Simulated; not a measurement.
## Bands, cutoff and cost in G0W0 for AlH3 (R-3c)

How do accuracy and time trade against each other in G0W0 on AlH3 (R-3c)?

Calculated with an electronic-structure code; G0W0 on r2SCAN, plane waves, PAW.

## 1. Starting point

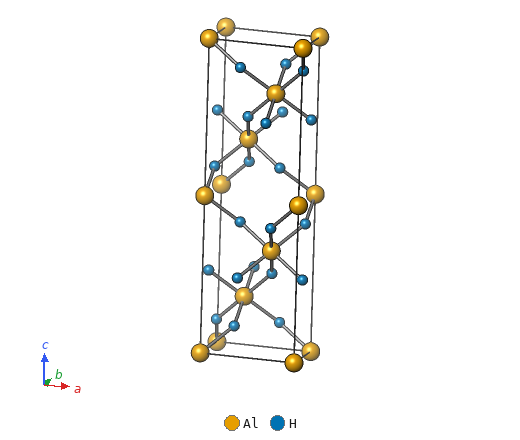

Start, viewed slightly off an axis; aluminium orange, hydrogen blue. This picture shows the conventional cell, with its axes. Bonds to atoms that aren't drawn are left out. Some periodic images of atoms are drawn too.

Coordinates:

```cif
data_structure
_symmetry_space_group_name_H-M 'R-3c:H'
_symmetry_Int_Tables_number 167
_cell_length_a 4.4493
_cell_length_b 4.4493
_cell_length_c 11.8037
_cell_angle_alpha 90.000
_cell_angle_beta 90.000
_cell_angle_gamma 120.000
_cell_volume 202.36
loop_
_atom_site_label
_atom_site_type_symbol
_atom_site_symmetry_multiplicity
_atom_site_Wyckoff_symbol
_atom_site_fract_x
_atom_site_fract_y
_atom_site_fract_z
_atom_site_occupancy
Al1 Al 6 b 0.00000 0.00000 0.50000 1
H1 H 18 e 0.96133 0.66667 0.41667 1
```

The cell and positions come from the Crystallography Open Database and are kept as given unless a step says otherwise. The default PAW set here is soft_2. Its files were made with PBE.

## 2. 99 empty bands, screening to 75 eV

Now the one-shot GW correction: screening in the RPA, then the self-energy of the levels asked for.

input.yaml reads:

```yaml
crystal:
  lattice:
    - [2.22465, 1.2844022764, 3.9345666667]
    - [-2.22465, 1.2844022764, 3.9345666667]
    - [0.0, -2.5688045527, 3.9345666667]
  atoms:
    - { symbol: Al, position: [0.0, 0.0, 0.0] }
    - { symbol: Al, position: [0.5, 0.5, 0.5] }
    - { symbol: H, position: [0.878, 0.622, 0.25] }
    - { symbol: H, position: [0.25, 0.878, 0.622] }
    - { symbol: H, position: [0.622, 0.25, 0.878] }
    - { symbol: H, position: [0.122, 0.378, 0.75] }
    - { symbol: H, position: [0.75, 0.122, 0.378] }
    - { symbol: H, position: [0.378, 0.75, 0.122] }
kpoints:
  mp_grid: { grid: [4, 4, 4] }
hamiltonian:
  xc: r2scan
scf:
  occupations: { method: fixed }
gw:
  n_empty_bands: 99
  ecut_chi: 75
  qp_bands: [v2, c2]
  qp_kpoints: band_edges
  screening: { model: contour_deformation }
```

Command:

```
$ dft run input.yaml --threads 3 --pin off --max-ram 64512MiB --backend cuda --events-out ev --progress --plain --runs-dir out --devices 1 --max-vram 24GiB  # rebuilt from the run's record
```

Numbers of over 12 decimals in the logs are rounded to 6 here.

Output:

```text
GPUs: using 1 of 1 available (devices: 1).
Engine: dft, x86_64-unknown-linux-gnu
Pseudopotentials: kind: paw
Pseudopotential: Al, paw, valence charge 3, recommended cutoff 500 eV (meta_gga), Al.paw
Pseudopotential: H, paw, valence charge 1, recommended cutoff 500 eV (meta_gga), H.paw
Functional definition: r2SCAN
  parameter k0 = 0.174
  parameter k1 = 0.065
  parameter a1 = 4.9479
  exchange = r2scan_x(k0 = k0, k1 = k1, a1 = a1)
  correlation = r2scan_c
device memory: the entry about to start is reckoned to put 0.8 GiB on a device that reports 65.5 GiB free (of which the cap on the GPU budget leaves the run 24.0 GiB)
GPU FFT provider: cuFFT
GPU libraries: cuBLAS 13.8.2, cuFFT 12.4.0, cuSOLVER 12.3.4
Crystal: 8 atoms, lattice volume = 67.454 Å³
Basis set: ecut = 500 eV, 1701 PW (Γ), exchange–correlation on 144×144×144 points (64 copies of the dense FFT grid, shifted against one another)
Bands: 14, of which v1, the nominal top of the filled ones, is band 6 counted from 1 (5 counted from 0)
Symmetry: 12 space group operations
Space group: R-3c (ITA 167), of the structure as read, at distance tolerance 4.1e-5 Å
k-points: 13 of 64
Non-local potential: Al, projectors of the file, l = 0: 2, l = 1: 2, l = 2: 1
Non-local potential: H, projectors of the file, l = 0: 2, l = 1: 1
PAW form: soft (Blöchl's): semilocal exchange-correlation on the pseudo side does not see the compensation charge
PAW frozen core: Al, regenerated for the run's functional (the file was generated under x = pbe(κ = 0.804, μ = 0.219515), c = pbe(β = 0.066725))
PAW one-centre angular grid: Al, 302 points (default); XC on 160 Gauss nodes
PAW one-centre angular grid: H, 302 points (default); XC on 160 Gauss nodes
Initial density: superposition of atomic densities (neutral atoms: chi_scale 0, normalization atom), corrected by the library's trained network
Initial wavefunctions: pseudopotential atomic-orbital guess
GPU buffer pool allocated for 46656 grid points (all kernels)
GPU transforms: local potential and band sums: pruned to the plane-wave sphere, on 36×36×36
Functional: x = r2scan, c = r2scan; τ floored in thin density (d = 2e-4 eV/Å³)
SCF iter   1: F=—  HF=-1177.011571 eV  |F-HF|=—  |Δ(HF+E_count)|=         —  Δρ=4.14e-3  dr2=1.16e-2  dr2_τ=3.12e-2  ethr=1.77e-3  ⟨swp⟩=4.2  Hψ=956  notcnv=0  defer=63
preconditioner: auto → none  [insulator: Δε(μ)=2.806 eV  Ē_g=12.013 eV  n_scr=14 (ndim 8)  ℏωp=15.7 eV  f_vac=0.000  ε∞_Penn≈2.7]
SCF iter   2: F=—  HF=-1177.041457 eV  |F-HF|=—  |Δ(HF+E_count)|=   2.99e-2  Δρ=3.34e-3  dr2=6.81e-3  dr2_τ=5.96e-5  ethr=9.69e-5  ⟨swp⟩=2.1  Hψ=399  notcnv=0  defer=70
SCF iter   3: F=—  HF=-1177.041159 eV  |F-HF|=—  |Δ(HF+E_count)|=   2.99e-4  Δρ=2.08e-3  dr2=2.34e-3  dr2_τ=3.86e-5  ethr=5.67e-5  ⟨swp⟩=2.0  Hψ=234  notcnv=0  defer=78
SCF iter   4: F=—  HF=-1177.041673 eV  |F-HF|=—  |Δ(HF+E_count)|=   5.14e-4  Δρ=7.41e-4  dr2=2.87e-4  dr2_τ=4.26e-6  ethr=1.95e-5  ⟨swp⟩=3.0  Hψ=234  notcnv=0  defer=78
SCF iter   5: F=—  HF=-1177.041654 eV  |F-HF|=—  |Δ(HF+E_count)|=   1.89e-5  Δρ=6.93e-5  dr2=2.84e-6  dr2_τ=5.64e-8  ethr=2.39e-6  ⟨swp⟩=3.0  Hψ=232  notcnv=0  defer=62
SCF iter   6: F=-1177.041654 eV  HF=-1177.041653 eV  |F-HF|=1.07e-7  |Δ(HF+E_count)|=   4.02e-7  Δρ=1.38e-5  dr2=9.16e-8  dr2_τ=1.62e-9  ethr=8.33e-10  ⟨swp⟩=5.9  Hψ=1101  notcnv=0
SCF 1 converged in 6 iterations: F = -1177.041654 eV  dr2 = 9.16e-8
  greatest PAW one-centre occupation: 0.379 electrons in one spin orbital (limit 2), on the Al atom at site 1 (counted from 0), in its partial waves of l = 0
device memory: the entry about to start is reckoned to put 0.9 GiB on a device that reports 67.9 GiB free (of which the cap on the GPU budget leaves the run 24.0 GiB)
NSCF: frozen V_eff on 13 k-points, pencils in batches of 32, up to order 56
the band table was solved once the SCF had ended and its energy, with any forces and stress, was formed, with the checks that follow a solve (1163 applications of the Hamiltonian). They found nothing against the state; the energy, forces and stress were not computed again (output.eigenvalues in the input reference)
device memory: the entry about to start is reckoned to put 2.2 GiB on a device that reports 67.9 GiB free (of which the cap on the GPU budget leaves the run 24.0 GiB)
NSCF: frozen V_eff on 13 k-points
G₀W₀ screening: q 1/13
[... further progress lines ...]
device memory: the entry about to start is reckoned to put 0.4 GiB on a device that reports 66.5 GiB free (of which the cap on the GPU budget leaves the run 24.0 GiB)
NSCF: frozen V_eff on 1 k-points
device memory: the entry about to start is reckoned to put 0.4 GiB on a device that reports 63.5 GiB free (of which the cap on the GPU budget leaves the run 24.0 GiB)
NSCF: frozen V_eff on 1 k-points
device memory: the entry about to start is reckoned to put 0.4 GiB on a device that reports 63.4 GiB free (of which the cap on the GPU budget leaves the run 24.0 GiB)
NSCF: frozen V_eff on 1 k-points
SCF converged after 6 iterations
Free energy (F): -1177.041654 eV
Harris-Foulkes:  -1177.041653 eV  (|F-HF|=1.07e-7)
Internal energy: -1177.041654 eV  (E = F + TS)
E sigma→0 (E₀):  -1177.041654 eV
Fermi energy:    0.759845 eV
--- Per-component energies (eV) ---
  E_band       = -29.163005
  E_kinetic    = 134.896423
  E_local      = -95.186495  (includes V_loc(G=0)·N_el)
  E_nonlocal   = 27.111364
  E_hartree    = 24.986717
  E_xc         = -130.148556
  E_vxc        = -140.682963  (∫ρ·V_xc dr)
  E_paw        = -949.418341  (= ΣΔE_a)
  E_vpaw       = -11.058020  (= ΣTr[D̂ρ^β])
  E_aug_tail   = -0.002799  (compensation charges beyond the density's cutoff)
  E_vtau       = 5.787986  (kinetic-family band-sum trace: ∫τ·v_τ [+ j·A + Jᵃ·Aᵃ] dr)
  E_ewald      = -189.159750
  E_core_change = -0.120216  (= ΣΔE_core)
  E_smearing   = -0.000000  (= −TS)
  E_closure    = 0.000000  (closes the sum)
  Σ components = -1177.041654   (vs F -1177.041654, Δ=0.00e0)
--- Band table (eV; the first three rows and the last of 13) ---
  k-point 0: bands = [... 2 lower, -1.0295, -1.0295, 0.6783, 0.6783, 3.7250, 7.3563, 7.4027, 7.4027, ... 4 higher]
  k-point 1: bands = [... 2 lower, -1.4079, -1.1053, 0.0303, 0.2687, 4.7355, 6.5135, 7.3820, 7.8934, ... 4 higher]
  k-point 2: bands = [... 2 lower, -0.9543, -0.9543, -0.5907, -0.5907, 5.3978, 5.3978, 9.1016, 9.1016, ... 4 higher]
  k-point 12: bands = [... 2 lower, -0.4932, -0.4932, -0.4932, -0.4932, 6.3367, 6.3367, 9.8990, 9.8990, ... 4 higher]
--- G₀W₀: contour deformation, 6 samples at zero and on the imaginary axis and 2 off it, 64 q-points, 99 empty bands' worth ---
  eigenvalues of the whole cell's RPA ε∞ on this k-mesh (on a slab, of 1 + 4πα/V) = 3.6507, 3.6507, 3.8032; static W/v taken at q = 0 is 0.270328
  bands read: the sum over 105 bands ends inside a degenerate multiplet in 4 slots, whose members it reads at an even weight; the widest, k=2: bands 105 to 106 (counted from 1) at 1/2 each
  gw.qp_kpoints: band_edges: 11 of 13 stored k-points solved, in 1 pass; an edge of the gap read off the rows below is read off those points alone
    valence top: of the k-points left out ik 7 came nearest to being solved in a further pass, in band 5 (counted from 1, as in the quasiparticle table): it holds the edge there only if its correction is more favourable than any solved in that band by at least 0.521 eV; those differ by 0.152 eV
    conduction bottom: of the k-points left out ik 7 came nearest to being solved in a further pass, in band 7 (counted from 1, as in the quasiparticle table): it holds the edge there only if its correction is more favourable than any solved in that band by at least 1.303 eV; those differ by 0.299 eV
    ik  band        ε_KS         Σx   Σc(E_QP)       V_xc       Z   E_QP_lin       E_QP  E_QP is
     0     5      0.6783   -15.8667     2.3778   -12.5638  0.7924    -0.2560    -0.2467  root
     0     6      0.6783   -15.8667     2.3778   -12.5638  0.7924    -0.2560    -0.2467  root
     0     7      3.7250    -7.8247    -3.3439   -11.9249  0.8183     4.4856     4.4813  root
     0     8      7.3563    -3.5424    -3.8430    -7.8542  0.8253     7.8273     7.8252  root
     1     5      0.0303   -15.9421     2.5050   -12.4734  0.7871    -0.9443    -0.9333  root
     1     6      0.2687   -16.0051     2.4480   -12.6097  0.7893    -0.6888    -0.6786  root
     1     7      4.7355    -7.1879    -3.4652   -11.3886  0.8176     5.4753     5.4709  root
     1     8      6.5135    -5.5211    -3.7503    -9.9362  0.8177     7.1825     7.1783  root
     2     5     -0.5907   -16.1380     2.6358   -12.5088  0.7818    -1.5968    -1.5841  root
     2     6     -0.5907   -16.1380     2.6358   -12.5088  0.7818    -1.5968    -1.5841  root
     2     7      5.3978    -5.8271    -3.5716   -10.0441  0.8218     6.0467     6.0432  root
     2     8      5.3978    -5.8271    -3.5716   -10.0441  0.8218     6.0467     6.0432  root
     3     5     -1.1185   -15.9380     2.7552   -12.1638  0.7763    -2.1528    -2.1374  root
     3     6      0.7598   -15.6265     2.3031   -12.4080  0.7939    -0.1644    -0.1556  root
     3     7      5.7992    -7.6767    -3.5701   -12.0517  0.8103     6.6102     6.6042  root
     3     8      7.1699    -3.9172    -3.7518    -8.1406  0.8244     7.6436     7.6415  root
     4     5     -1.2379   -16.0349     2.7663   -12.2619  0.7749    -2.2598    -2.2447  root
     4     6      0.6010   -16.0610     2.3795   -12.7598  0.7918    -0.3298    -0.3206  root
     4     7      6.9072    -6.1193    -3.7607   -10.6005  0.8122     7.6330     7.6277  root
     4     8      7.4644    -4.9059    -3.8636    -9.3679  0.8155     8.0664     8.0627  root
     6     5     -2.3065   -16.5445     3.2103   -12.2574  0.7607    -3.4034    -3.3831  root
     6     6      0.7521   -15.2794     2.2303   -12.1376  0.7950    -0.1682    -0.1595  root
     6     7      6.9109    -4.5795    -3.6246    -8.7100  0.8230     7.4192     7.4169  root
     6     8      8.9093    -6.5081    -4.0273   -11.3650  0.7936     9.7494     9.7389  root
[...]
11     5      0.1080   -16.1436     2.4684   -12.7311  0.7878    -0.8463    -0.8361  root
    11     6      0.1080   -16.1436     2.4684   -12.7311  0.7878    -0.8463    -0.8361  root
    11     7      7.3213    -4.8942    -3.8325    -9.3401  0.8161     7.9385     7.9347  root
    11     8      7.3213    -4.8942    -3.8325    -9.3401  0.8161     7.9385     7.9347  root
    12     5     -0.4932   -16.2520     2.6476   -12.6168  0.7821    -1.4933    -1.4808  root
    12     6     -0.4932   -16.2520     2.6476   -12.6168  0.7821    -1.4933    -1.4808  root
    12     7      6.3367    -5.7619    -3.7594   -10.1770  0.8183     6.9965     6.9924  root
    12     8      6.3367    -5.7619    -3.7594   -10.1770  0.8183     6.9965     6.9924  root
```

It took 6.1 s on 1 × NVIDIA H100 80GB HBM3 (shared by 3 runs) with 3 threads of AMD EPYC 7R13 (Zen 3), shared host; peak memory 1.2 GiB; 7.9 s of CPU time.

Numbers from this step:

```
bands summed                                 : 105
RPA ε∞ on this mesh (eigenvalues)            : 3.651, 3.651, 3.803
plane waves in the screening matrix          : 101
q-points in the mesh                         : 64
G0W0 gap on the mesh                         : 4.637 eV
k of the valence top                         : 0, 0.25, 0.25
k of the conduction bottom                   : 0, 0, 0
starting gap on the mesh                     : 2.965 eV
Z at the valence top                         : 0.7939
Z at the conduction bottom                   : 0.8183
least direct G0W0 gap on the computed points : 4.728 eV
```

The gap on the mesh goes from 2.97 eV to 4.64 eV, a correction of +1.67 eV. Between the two edge states, bare exchange in place of the xc potential would open the gap by 7.32 eV, and correlation takes back 5.65 eV.

## 3. 281 empty bands, screening to 150 eV

Bands and screening cutoff are moved together, since each hides the error of the other.

Changes to input.yaml since step 2:

```diff
@@ -21,4 +21,4 @@
 gw:
-  n_empty_bands: 99
-  ecut_chi: 75
+  n_empty_bands: 281
+  ecut_chi: 150
   qp_bands: [v2, c2]
```

Output:

```text
GPUs: using 1 of 1 available (devices: 1).
[...]
GPU FFT provider: cuFFT
GPU libraries: cuBLAS 13.8.2, cuFFT 12.4.0, cuSOLVER 12.3.4
Crystal: 8 atoms, lattice volume = 67.454 Å³
Basis set: ecut = 500 eV, 1701 PW (Γ), exchange–correlation on 144×144×144 points (64 copies of the dense FFT grid, shifted against one another)
Bands: 14, of which v1, the nominal top of the filled ones, is band 6 counted from 1 (5 counted from 0)
Symmetry: 12 space group operations
[...]
k-points: 13 of 64
[...]
GPU buffer pool allocated for 46656 grid points (all kernels)
[...]
SCF iter   1: F=—  HF=-1177.011571 eV  |F-HF|=—  |Δ(HF+E_count)|=         —  Δρ=4.14e-3  dr2=1.16e-2  dr2_τ=3.12e-2  ethr=1.77e-3  ⟨swp⟩=4.2  Hψ=956  notcnv=0  defer=63
[...]
SCF iter   6: F=-1177.041654 eV  HF=-1177.041653 eV  |F-HF|=1.07e-7  |Δ(HF+E_count)|=   4.02e-7  Δρ=1.38e-5  dr2=9.16e-8  dr2_τ=1.62e-9  ethr=8.33e-10  ⟨swp⟩=5.9  Hψ=1101  notcnv=0
SCF 1 converged in 6 iterations: F = -1177.041654 eV  dr2 = 9.16e-8
[...]
NSCF: frozen V_eff on 13 k-points, pencils in batches of 32, up to order 56
[...]
NSCF: frozen V_eff on 13 k-points
G₀W₀ screening: q 1/13
[... further progress lines ...]
[...]
SCF converged after 6 iterations
Free energy (F): -1177.041654 eV
[...]
Internal energy: -1177.041654 eV  (E = F + TS)
E sigma→0 (E₀):  -1177.041654 eV
Fermi energy:    0.759845 eV
[...]
--- Band table (eV; the first three rows and the last of 13) ---
  k-point 0: bands = [... 2 lower, -1.0295, -1.0295, 0.6783, 0.6783, 3.7250, 7.3563, 7.4027, 7.4027, ... 4 higher]
  k-point 1: bands = [... 2 lower, -1.4079, -1.1053, 0.0303, 0.2687, 4.7355, 6.5135, 7.3820, 7.8934, ... 4 higher]
  k-point 2: bands = [... 2 lower, -0.9543, -0.9543, -0.5907, -0.5907, 5.3978, 5.3978, 9.1016, 9.1016, ... 4 higher]
  k-point 12: bands = [... 2 lower, -0.4932, -0.4932, -0.4932, -0.4932, 6.3367, 6.3367, 9.8990, 9.8990, ... 4 higher]
[...]
0     5      0.6783   -15.8667     2.0814   -12.5638  0.7886    -0.5597    -0.5431  root
     0     6      0.6783   -15.8667     2.0814   -12.5638  0.7886    -0.5597    -0.5431  root
     0     7      3.7250    -7.8247    -3.4720   -11.9249  0.8178     4.3561     4.3532  root
     0     8      7.3563    -3.5424    -3.9300    -7.8542  0.8250     7.7395     7.7381  root
     1     5      0.0303   -15.9421     2.2340   -12.4734  0.7837    -1.2227    -1.2042  root
     1     6      0.2687   -16.0051     2.1677   -12.6097  0.7857    -0.9766    -0.9589  root
     1     7      4.7355    -7.1879    -3.6011   -11.3886  0.8168     5.3379     5.3351  root
     1     8      6.5135    -5.5211    -3.8685    -9.9362  0.8171     7.0629     7.0601  root
[...]
12     5     -0.4932   -16.2520     2.3904   -12.6168  0.7789    -1.7584    -1.7380  root
    12     6     -0.4932   -16.2520     2.3904   -12.6168  0.7789    -1.7584    -1.7380  root
    12     7      6.3367    -5.7619    -3.8729   -10.1770  0.8178     6.8816     6.8789  root
    12     8      6.3367    -5.7619    -3.8729   -10.1770  0.8178     6.8816     6.8789  root
```

It took 8.4 s on 1 × NVIDIA H100 80GB HBM3 (shared by 3 runs) with 3 threads; peak memory 1.4 GiB; 12 s of CPU time.

Numbers from this step:

```yaml
bands_summed: 287
rpa_eps_infinity_on_this_mesh_eigenvalues: 3.648, 3.648, 3.800
plane_waves_in_the_screening_matrix: 295
q_points_in_the_mesh: 64
g0w0_gap_on_the_mesh: 4.791 eV
k_of_the_valence_top: 0, -0.5, -0.5
k_of_the_conduction_bottom: 0, 0, 0
starting_gap_on_the_mesh: 2.965 eV
z_at_the_valence_top: 0.7915
z_at_the_conduction_bottom: 0.8178
least_direct_g0w0_gap_on_the_computed_points: 4.896 eV
```

Against the run with 4×4×4 mesh, 99 empty bands, screening to 75 eV, the gap moves by +0.15 eV.

## 4. 605 empty bands, screening to 250 eV

Changes to input.yaml since step 3:

```diff
@@ -21,4 +21,4 @@
 gw:
-  n_empty_bands: 281
-  ecut_chi: 150
+  n_empty_bands: 605
+  ecut_chi: 250.0
   qp_bands: [v2, c2]
```

Output:

```text
GPUs: using 1 of 1 available (devices: 1).
[...]
GPU FFT provider: cuFFT
GPU libraries: cuBLAS 13.8.2, cuFFT 12.4.0, cuSOLVER 12.3.4
Crystal: 8 atoms, lattice volume = 67.454 Å³
Basis set: ecut = 500 eV, 1701 PW (Γ), exchange–correlation on 144×144×144 points (64 copies of the dense FFT grid, shifted against one another)
Bands: 14, of which v1, the nominal top of the filled ones, is band 6 counted from 1 (5 counted from 0)
[...]
1     8      6.5135    -5.5211    -3.9072    -9.9362  0.8170     7.0239     7.0215  root
[...]
12     5     -0.4932   -16.2520     2.2976   -12.6168  0.7783    -1.8544    -1.8307  root
    12     6     -0.4932   -16.2520     2.2976   -12.6168  0.7783    -1.8544    -1.8307  root
    12     7      6.3367    -5.7619    -3.9103   -10.1770  0.8177     6.8438     6.8415  root
    12     8      6.3367    -5.7619    -3.9103   -10.1770  0.8177     6.8438     6.8415  root
[key lines of the parts left out:]
SCF converged after 6 iterations
Free energy (F): -1177.041654 eV
Fermi energy:    0.759845 eV
```

Elapsed: 17 s, on 1 × NVIDIA H100 80GB HBM3 (shared by 3 runs) with 3 threads; peak memory 2.2 GiB; 29 s of CPU time.

This step gave:

```
bands summed                                 : 611
RPA ε∞ on this mesh (eigenvalues)            : 3.648, 3.648, 3.800
plane waves in the screening matrix          : 587
G0W0 gap on the mesh                         : 4.848 eV
k of the valence top                         : 0, -0.5, -0.5
k of the conduction bottom                   : 0, 0, 0
starting gap on the mesh                     : 2.965 eV
least direct G0W0 gap on the computed points : 4.958 eV
```

Against the run with 4×4×4 mesh, 281 empty bands, screening to 150 eV, the gap moves by +0.06 eV.

[end of part 1 of 2]

[Paths, hosts, dates, memory and timing lines, banners, echoed tables and standing remarks are left out of the program output.]

[Logs are printed without paths, hosts, clocks, repeated set-up lines and the standing remarks that a program may print on its own settings, such as how far it seeks lower states.]

[Runs of the session that timed out or met a known fault of the program may be left out.]

[Cells called generated may have been cut or substituted from an entry of the Crystallography Open Database or the Materials Project.]

[Hosts, paths, dates, database ids (printed as entryN), source tags and the programs' standing remarks are cut or masked in the printed files.]
